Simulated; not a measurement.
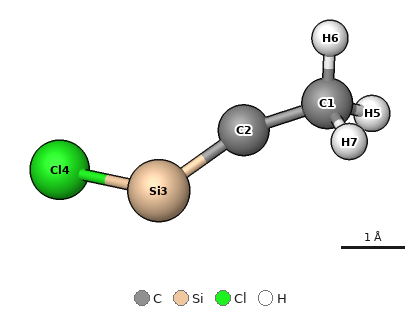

Figure 1. The structure as given in the input (ball-and-stick view, seen at a tilt; atoms are numbered from 1 in the order of the input). Bond lengths as drawn: Cl–Si 2.06 Å, C–C 1.44 Å, C–H 1.10 Å and C–Si 1.68 Å.

**Single-point calculation, with input and output: C$_{2}$H$_{3}$ClSi**

C$_{2}$H$_{3}$ClSi, computed with RKS PBE-D4/def2-TZVPP.

The geometry is a minimum found at another level. The geometry comes from this level: PBE0-D4/def2-TZVP.

Input file
```yaml
crystal:
  periodic: [false, false, false]
  atoms:
    - {symbol: C, position_ang: [0.094799, 1.098990, 0.162538]}
    - {symbol: C, position_ang: [-0.093098, -0.321555, -0.001118]}
    - {symbol: Si, position_ang: [0.327973, -1.829466, -0.617498]}
    - {symbol: Cl, position_ang: [-0.876829, -3.412363, -0.089618]}
    - {symbol: H, position_ang: [-0.733940, 1.690819, -0.242853]}
    - {symbol: H, position_ang: [0.293036, 1.388199, 1.201067]}
    - {symbol: H, position_ang: [0.988059, 1.385376, -0.412516]}
basis:
  gaussian: {orbitals: def2-TZVPP}
hamiltonian: {xc: pbe, dispersion: d4}
```

Run on 2 threads of Arm Neoverse V2, 23 GiB of memory available, shared host.

Launched with:
```bash
dft run in.yaml --threads 2 --pin off --events-out ev --progress --plain --max-ram 4352MiB
```

Log
```
Functional definition: PBE
  name "PBE"
  cite "Perdew, Burke & Ernzerhof, Phys. Rev. Lett. 77, 3865 (1996) doi:10.1103/PhysRevLett.77.3865"
  parent pbe
  parameter kappa = 0.804
  parameter beta = 0.06672455060314922
  exchange = pbe_x(kappa = kappa, mu = beta*pi^2/3)
  correlation = pbe_c(beta = beta)
1119 factors; their error is unknown
mean field evaluation 1: about -22481.3901 eV, gradient 9.9e1 eV
mean field evaluation 2: about -22271.0400 eV, gradient 2.1e2 eV
mean field evaluation 4: about -22508.0545 eV, gradient 2.6e1 eV
mean field evaluation 8: about -22510.2145 eV, gradient 2.4e-1 eV
mean field evaluation 16: about -22510.1771 eV, gradient 3.7e-4 eV
mean field -22510.17706702 eV, -827.2337492669 hartree, gradient 7.5e-5 eV, S^2 0.000000; 0 other end points of the search recorded, 0 dependent functions left out
reference -22510.17710559 eV, -827.2337506842 hartree; 23, 23 occupied and 165, 165 virtual orbitals, 1119 factors
Total energy: -22510.33158945 eV, -827.2394278617 hartree
```

Summary

```csv
quantity,value
outcome,converged
total energy,−22510.3316 eV
mean-field energy,−22510.1771 eV
dispersion energy,−0.1545 eV
SCF solution under orbital rotations,stable
wall time,1.7 s (CPU time 3.2 s)
peak memory,0.2 GiB
```
